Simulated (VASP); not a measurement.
# A vacancy on the Ba site in a supercell of Ba2H3NO6, part 10 of 13

Wanted: what a vacancy on the Ba site costs in Ba2H3NO6 and how the lattice relaxes round it. The start is a cell from a database of measured crystal structures.

VASP 6.6.1, plane waves and PAW; the level of theory is named at each step.

So far. Step 9 (Relax the defect, with spin): The 15 first neighbours (H and O) lie 2.89 Å from the site on average (2.73 to 3.03) in the perfect crystal and 2.64 Å on average after the relaxation (-8.5 %, spread from 2.42 to 2.81 Å). Step 9 (Relax the defect, with spin): Levels at the Fermi energy are partly filled: the carrier is shared among close levels or spread over a band.

### Step 11. Going on with the relaxation, charge 1, spin collinear (continued)

Level of this step: LDA, spin-polarised, with small moments to start from; plane waves and PAW (Ba_sv, O, N, H) (VASP).

The steps of the relaxation (22 of 47):

```
step  energy less that of the first step (eV)  largest force (eV/Å)
   1                                   0.0000                0.3387
   3                                  -0.0054                0.1961
   5                                  -0.0110                0.3235
   8                                  -0.0148                0.9389
  10                                  -0.0205                0.4743
  12                                  -0.0291                0.1886
  14                                  -0.0310                0.1916
  16                                  -0.0355                0.2015
  19                                  -0.0496                0.1857
  21                                  -0.0530                0.2138
  23                                  -0.0555                0.1497
  25                                  -0.0573                0.1421
  27                                  -0.0595                0.2232
  29                                  -0.0609                0.0955
  32                                  -0.0622                0.1159
  34                                  -0.0630                0.1770
  36                                  -0.0643                0.1057
  38                                  -0.0656                0.1420
  40                                  -0.0665                0.0638
  43                                  -0.0665                0.0659
  45                                  -0.0668                0.0406
  47                                  -0.0672                0.0238
```

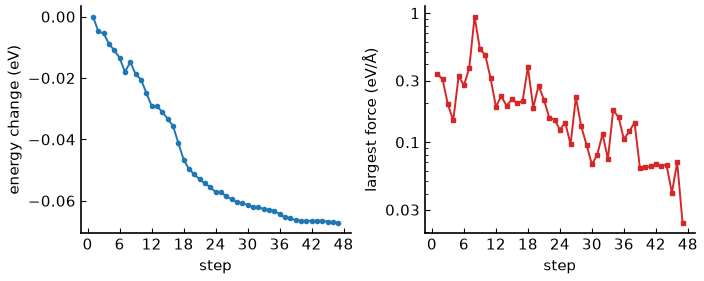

Energy and largest force along the relaxation.

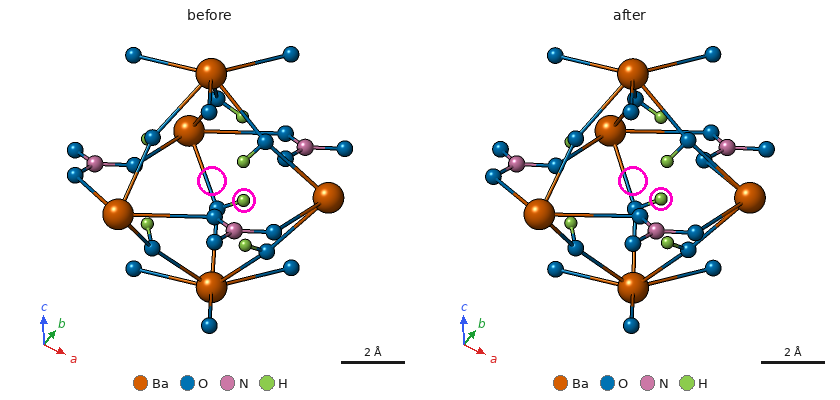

Before and after: the atoms that start within 5 Å of the centre. H21, which moves most, is ringed if it is among them. A ring with no atom in it marks the empty centre.

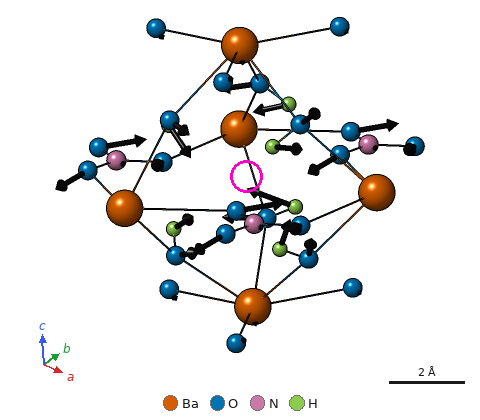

Displacements in the relaxation near the centre, exaggerated; the longest in the cell stands for 0.15 Å. A ring marks the centre wherever it is empty.

The atoms that moved most (Å):

```
atom      dx      dy      dz  length
 H21  -0.052  -0.126   0.070   0.153
 O12  -0.111  -0.036  -0.076   0.140
 O14   0.103  -0.086   0.035   0.139
 H18  -0.036   0.120  -0.046   0.134
 O10   0.044   0.125   0.006   0.133
  O4  -0.075   0.107  -0.005   0.131
  O7  -0.032  -0.120   0.022   0.126
 H22   0.094   0.007  -0.072   0.119
```

Final coordinates:

```
Ba O N H
1.0
     6.81034    0.00000    0.00000
    -3.40517    5.89793    0.00000
     0.00000    0.00000    7.45731
Ba O N H
3 12 2 6
Direct
  0.66548 0.33230 0.49935
  0.33355 0.66619 0.99922
  0.33158 0.66579 0.49898
  0.00619 0.43890 0.25483
  0.00771 0.43646 0.74332
  0.56205 0.57057 0.25643
  0.56030 0.56868 0.74297
  0.42890 0.99088 0.25613
  0.42838 0.99070 0.74422
  0.85340 0.06147 0.99890
  0.81865 0.00516 0.49807
  0.93933 0.79326 0.00259
  0.99413 0.81314 0.50671
  0.20740 0.14728 0.99833
  0.18636 0.18058 0.49509
  0.00000 0.00058 0.99992
  0.99974 0.99964 0.49996
  0.93124 0.29149 0.18964
  0.93307 0.29051 0.81056
  0.70845 0.64149 0.18980
  0.70836 0.64212 0.80697
  0.35772 0.06599 0.18957
  0.35539 0.06500 0.80962
```

Numbers from this step:

* electronic cycles: 230
* electrons: 117
* free energy (TOTEN): -141.0686 eV
* energy at zero smearing: -141.0564 eV
* Fermi energy: -1.157 eV
* moment of the cell, from the last line of the log: -3 μB

Spin moment in the PAW sphere by atom:

```
atom  spin moment in the PAW sphere (μB)
 Ba1                              -0.019
 Ba2                              -0.017
 Ba3                              -0.014
  O4                              -0.327
  O5                              -0.327
  O6                              -0.326
  O7                              -0.325
  O8                              -0.324
  O9                              -0.329
 O10                              -0.057
 O11                              -0.097
 O12                              -0.057
 O13                              -0.095
 O14                              -0.057
 O15                              -0.094
 N16                               0.007
 N17                               0.010
 H18                               0.001
 H19                               0.001
 H20                               0.001
 H21                               0.001
 H22                               0.001
 H23                               0.001
```

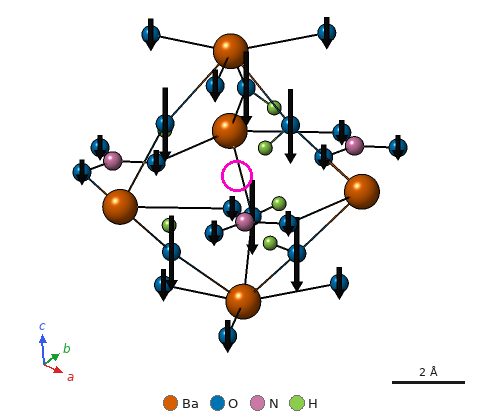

Spin moment in the PAW sphere as arrows, the longest 0.329 μB. Up and down stand for the sign. Atoms within 5 Å of the centre. A ring marks the centre wherever it is empty. Arrows give size and sign along the axis of quantisation, drawn up and down the page. Each arrow also spans its atom, so small moments look longer than they are.

The run ended after 47 ionic steps, 0.067 eV below its first step, once the forces on the free atoms met EDIFFG = -0.03.

The 15 first neighbours (H and O) lie 2.89 Å from the site on average (2.73 to 3.03) in the perfect crystal and 2.64 Å on average after the relaxation (-8.4 %, spread from 2.43 to 2.82 Å).

Levels at the Fermi energy are partly filled: the carrier is shared among close levels or spread over a band.

### Step 12. Relaxing the defect, charge 2

This step: LDA; plane waves and PAW (Ba_sv, O, N, H) (VASP 6.6.1).

This cell carries charge +2, set by NELECT and balanced by a uniform background.

Contents of INCAR:

```
SYSTEM = Ba3H6N2O12
PREC = Normal
ENCUT = 400
EDIFF = 1E-05
NELM = 120
ISMEAR = 0
SIGMA = 0.05
LREAL = Auto
ALGO = Fast
GGA = CA
NELECT = 116
NBANDS = 81
LORBIT = 11
LWAVE = True
LCHARG = .FALSE.
NCORE = 4
IBRION = 2
NSW = 50
ISIF = 2
EDIFFG = -0.03
POTIM = 0.4
MAXMIX = 40
ISYM = 0
```

Contents of POSCAR:

```
Ba3H6N2O12
1.0
    6.8103395504      0.0000000000      0.0000000000
   -3.4051697752      5.8979270590      0.0000000000
    0.0000000000      0.0000000000      7.4573081244
Ba O N H
3 12 2 6
Direct
    0.6666666700      0.3333333300      0.5000000000
    0.3333333300      0.6666666700      0.0000000000
    0.3333333300      0.6666666700      0.5000000000
    0.0000465900      0.4512725000      0.2487506600
    0.9965368700      0.4422707900      0.7518302500
    0.5546497700      0.5564735500      0.2475573500
    0.5519893200      0.5491613400      0.7533851300
    0.4479691100      0.0016814600      0.2516514200
    0.4438394600      0.0039836800      0.7582739100
    0.8039210400      0.9912032900      0.9939462100
    0.8155368400      0.0000000000      0.5000000000
    0.0037179000      0.8166079200      0.0011426600
    0.0000000000      0.8155368400      0.5000000000
    0.1832227000      0.1856988800      0.0072469300
    0.1844631600      0.1844631600      0.5000000000
    0.0000000000      0.0000000000      0.0000000000
    0.0000000000      0.0000000000      0.5000000000
    0.9941412800      0.3030025300      0.2548908700
    0.0029298000      0.3073063400      0.7595539300
    0.6982722800      0.6963525000      0.2468981300
    0.7001331000      0.6967780000      0.7492809200
    0.3034104400      0.0033055800      0.2457102200
    0.2892921200      0.9876200100      0.7548221300
```

Contents of KPOINTS:

```
Automatic mesh
0
Gamma
2 2 2
0 0 0
```

PAW data sets: Ba_sv, O, N and H (LDA family, release 64).

The run is started by

```
> mpirun -np 4 vasp_std
```

Log:

```text
[... set-up lines as in an earlier step ...]
 entering main loop
       N       E                     dE             d eps       ncg     rms          rms(c)
DAV:   1     0.648689708276E+03    0.64869E+03   -0.51135E+04  1296   0.108E+03
DAV:   2    -0.100082372188E+03   -0.74877E+03   -0.72557E+03  1664   0.278E+02
DAV:   3    -0.152836897061E+03   -0.52755E+02   -0.52073E+02  1576   0.767E+01
DAV:   4    -0.154822213203E+03   -0.19853E+01   -0.19819E+01  2064   0.116E+01
DAV:   5    -0.154847781069E+03   -0.25568E-01   -0.25564E-01  1664   0.142E+00BRMIX: very serious problems
 the old and the new charge density differ
 old charge density:   118.00000 new  116.00000
    0.255E+01
RMM:   6    -0.145485665764E+03    0.93621E+01   -0.55658E+01  1296   0.188E+01    0.201E+01
RMM:   7    -0.139689270236E+03    0.57964E+01   -0.12323E+01  1307   0.110E+01    0.146E+01
RMM:   8    -0.140299443927E+03   -0.61017E+00   -0.36381E+00  1311   0.555E+00    0.140E+01
RMM:   9    -0.140935916353E+03   -0.63647E+00   -0.26470E+00  1341   0.407E+00    0.138E+01
[...]
RMM:  24    -0.138116450040E+03    0.10435E-03   -0.68334E-05  1166   0.206E-02    0.869E-02
RMM:  25    -0.138116432825E+03    0.17215E-04   -0.23546E-05   962   0.125E-02    0.426E-02
RMM:  26    -0.138116435243E+03   -0.24185E-05   -0.11377E-05   880   0.819E-03
   1 F= -.13811644E+03 E0= -.13809445E+03  d E =-.138116E+03
[... from here on, the cycles between the ionic steps are left out ...]
   2 F= -.13771328E+03 E0= -.13769014E+03  d E =0.403151E+00
   5 F= -.13847812E+03 E0= -.13845634E+03  d E =-.137330E+00
   9 F= -.13877999E+03 E0= -.13876034E+03  d E =-.301870E+00
  13 F= -.13897930E+03 E0= -.13896026E+03  d E =-.483435E-01
  17 F= -.13900767E+03 E0= -.13898873E+03  d E =-.729877E-02
  21 F= -.13902007E+03 E0= -.13900134E+03  d E =-.713028E-02
  25 F= -.13904037E+03 E0= -.13902206E+03  d E =-.765632E-02
  29 F= -.13906023E+03 E0= -.13904205E+03  d E =-.682216E-02
  33 F= -.13909417E+03 E0= -.13907570E+03  d E =-.221101E-01
  37 F= -.13917005E+03 E0= -.13914917E+03  d E =-.486119E-01
  41 F= -.13921734E+03 E0= -.13919445E+03  d E =-.163168E-01
  45 F= -.13923998E+03 E0= -.13921654E+03  d E =-.952287E-02
  49 F= -.13926563E+03 E0= -.13924156E+03  d E =-.129485E-01
  50 F= -.13927478E+03 E0= -.13925037E+03  d E =-.914911E-02
 trial-energy change:   -0.009149  1 .order   -0.009056   -0.013501   -0.004610
 step:   0.7315(harm=  0.7534)  dis= 0.02386  next Energy=  -139.275883 (dE=-0.103E-01)
 writing wavefunctions
```

Run time: 3.9 min. Hardware: 4 MPI ranks of Intel Xeon 6975P-C (Granite Rapids), shared host; peak memory 0.53 GiB.

Parts of OUTCAR (step 12):

```text
 ion  position               nearest neighbor table
   1  0.667  0.333  0.500-   8 2.72   5 2.73   4 2.74   7 2.74   6 2.76   9 2.76  11 2.91  13 2.91
                            15 2.91   3 3.93   3 3.93   3 3.93
   2  0.333  0.667  0.000-   9 2.71   6 2.72   4 2.72   7 2.73   5 2.74   8 2.75  10 2.84  12 2.89
                            14 2.90   3 3.73   3 3.73
   3  0.333  0.667  0.500-   8 2.73   4 2.74   6 2.74   5 2.76   7 2.76   9 2.80  13 2.91  11 2.91
                            15 2.91   2 3.73   2 3.73   1 3.93   1 3.93   1 3.93
   4  0.000  0.451  0.249-  18 0.99   2 2.72   3 2.74   1 2.74
   5  0.997  0.442  0.752-  19 0.94   1 2.73   2 2.74   3 2.76
   6  0.555  0.556  0.248-  20 0.97   2 2.72   3 2.74   1 2.76
   7  0.552  0.549  0.753-  21 1.01   2 2.73   1 2.74   3 2.76
   8  0.448  0.002  0.252-  22 0.99   1 2.72   3 2.73   2 2.75
   9  0.444  0.004  0.758-  23 1.00   2 2.71   1 2.76   3 2.80
  10  0.804  0.991  0.994-  16 1.31   2 2.84
  11  0.816  0.000  0.500-  17 1.26   1 2.91   3 2.91
  12  0.004  0.817  0.001-  16 1.26   2 2.89
[...]
22  0.303  0.003  0.246-   8 0.99
  23  0.289  0.988  0.755-   9 1.00

 k-point     1 :       0.0000    0.0000    0.0000
  band No.  band energies     occupation
    ...
     55      -1.7385      2.00000
     56      -1.7316      2.00000
     57      -1.6217      1.94195
     58      -1.6168      1.92115
     59      -1.5877      1.64875
     60      -1.4011      0.00001
     61       1.9506      0.00000
     62       2.4167      0.00000
     63       4.0963      0.00000
     64       4.9772      0.00000
    ...

  Total      -24.0715629    -24.6289536    -23.3381083     -0.0587471     -0.2051159      0.0993405
  in kB     -128.7551532   -131.7365520   -124.8320157     -0.3142294     -1.0971337      0.5313574
  external PRESSURE =    -128.4412403 kB  Pullay stress =       0.0000000 kB

 POSITION                                       TOTAL-FORCE (eV/Angst)
 -----------------------------------------------------------------------------------
      3.40866      1.96528      3.74094        -0.038327      0.003857      0.020438
     -0.01067      3.93568      0.00528        -0.000417     -0.019702      0.019364
     -0.00521      3.92529      3.72678         0.023992      0.006335      0.032785
     -1.41525      2.55943      1.93762        -0.005932      0.113737      0.061774
     -1.41030      2.52343      5.52543        -0.005556     -0.074262      0.031259
      1.90623      3.38871      1.94883         0.010966      0.026329      0.011088
      1.88393      3.41500      5.54267        -0.028021     -0.034514     -0.057138
     -0.51629      5.84840      1.94684         0.035809      0.014445      0.003117
     -0.47452      5.82796      5.51668         0.108827     -0.071541     -0.082292
      5.60849      0.34119      7.31449        -0.210451     -0.111429      0.100733
      5.55355      0.02446      3.61600         0.055912     -0.002977     -0.064061
      3.70836      4.68089      0.03204        -0.015757      0.086877      0.047676
      3.99284      4.81025      3.83027         0.015548     -0.044447      0.023273
      0.87074      0.88437      0.13641         0.128356     -0.087237      0.048945
[...]
-----------------------------------------------------------------------------------
    total drift:                               -0.000336     -0.000940     -0.015748

  FREE ENERGIE OF THE ION-ELECTRON SYSTEM (eV)
  ---------------------------------------------------
  free  energy   TOTEN  =      -139.2747789817 eV

  energy  without entropy=     -139.2259641939  energy(sigma->0) =     -139.25037159

[... 4 parts as in an earlier step ...]

[... 11 further parts left out ...]
[key lines of the parts left out:]
E-fermi :  -1.5547
```

The steps of the relaxation (22 of 50):

```
step  energy less that of the first step (eV)  largest force (eV/Å)
   1                                   0.0000                2.7160
   3                                  -0.2244                1.2576
   6                                  -0.4383                2.3227
   8                                  -0.6217                3.4170
  10                                  -0.7702                1.6473
  13                                  -0.8629                0.5964
  15                                  -0.8839                0.3789
  17                                  -0.8912                0.1759
  20                                  -0.8984                0.2868
  22                                  -0.9114                0.3515
  24                                  -0.9183                0.6515
  27                                  -0.9362                0.5876
  29                                  -0.9438                0.3893
  31                                  -0.9556                0.5771
  34                                  -0.9893                0.6316
  36                                  -1.0255                0.4289
  38                                  -1.0716                0.3842
  41                                  -1.1009                0.4075
  43                                  -1.1140                0.5317
  45                                  -1.1235                0.3562
  48                                  -1.1462                0.2076
  50                                  -1.1583                0.2586
```

The atoms that moved most (Å):

```
atom      dx      dy      dz  length
 H19  -0.373  -0.193   0.296   0.514
 H22   0.049   0.367  -0.326   0.493
 H20   0.307  -0.231  -0.269   0.469
 H21   0.238  -0.179   0.362   0.469
 H23   0.065   0.391   0.209   0.448
 H18  -0.252  -0.152  -0.312   0.428
 O10   0.104   0.393  -0.098   0.418
 O12  -0.347  -0.135   0.024   0.373
```

The relaxed structure:

```xyz
23
Lattice="6.8103 0.0000 0.0000 -3.4052 5.8979 0.0000 0.0000 0.0000 7.4573" Properties=species:S:1:pos:R:3 pbc="T T T"
Ba    3.4087    1.9653    3.7409
Ba   -0.0107    3.9357    0.0053
Ba   -0.0052    3.9253    3.7268
O    -1.4152    2.5594    1.9376
O     5.4000    2.5234    5.5254
O     1.9062    3.3887    1.9488
O     1.8839    3.4150    5.5427
O     2.8889   -0.0495    1.9468
O     2.9307   -0.0700    5.5167
O     2.2033    6.2391    7.3145
O     5.5535    0.0245    3.6160
O    -3.1020    4.6809    0.0320
O    -2.8175    4.8102    3.8303
O     0.8707    0.8844    0.1364
O     0.6310    1.0732    3.7687
N    -0.0077   -0.0016    0.0166
N    -0.0119    0.0037    3.7375
H     5.4869    1.6349    1.5893
H    -1.3997    1.6193    5.9606
H     2.6912    3.8756    1.5723
H     2.6332    3.9309    5.9498
H     2.1037    0.3863    1.5065
H    -1.3275    6.2156    5.8375
```

The run used up its steps with a largest force of 0.26 eV/Å at its last finished step, so it is continued.

(Continued in part 11 of 13.)

[Lines on the potential files, build, host, timing and source positions are cut from VASP's logs without a mark.]

[Logs are printed without paths, hosts, clocks, repeated set-up lines and the standing remarks that a program may print on its own settings, such as how far it seeks lower states.]

[Hosts, paths, dates, database ids (printed as entryN), source tags and the programs' standing remarks are cut or masked in the printed files.]

[Runs that stopped without an error message from VASP are left out.]

[In band tables of VASP the shares of atoms and orbitals are scaled to a sum of 1 inside the atoms' spheres.]
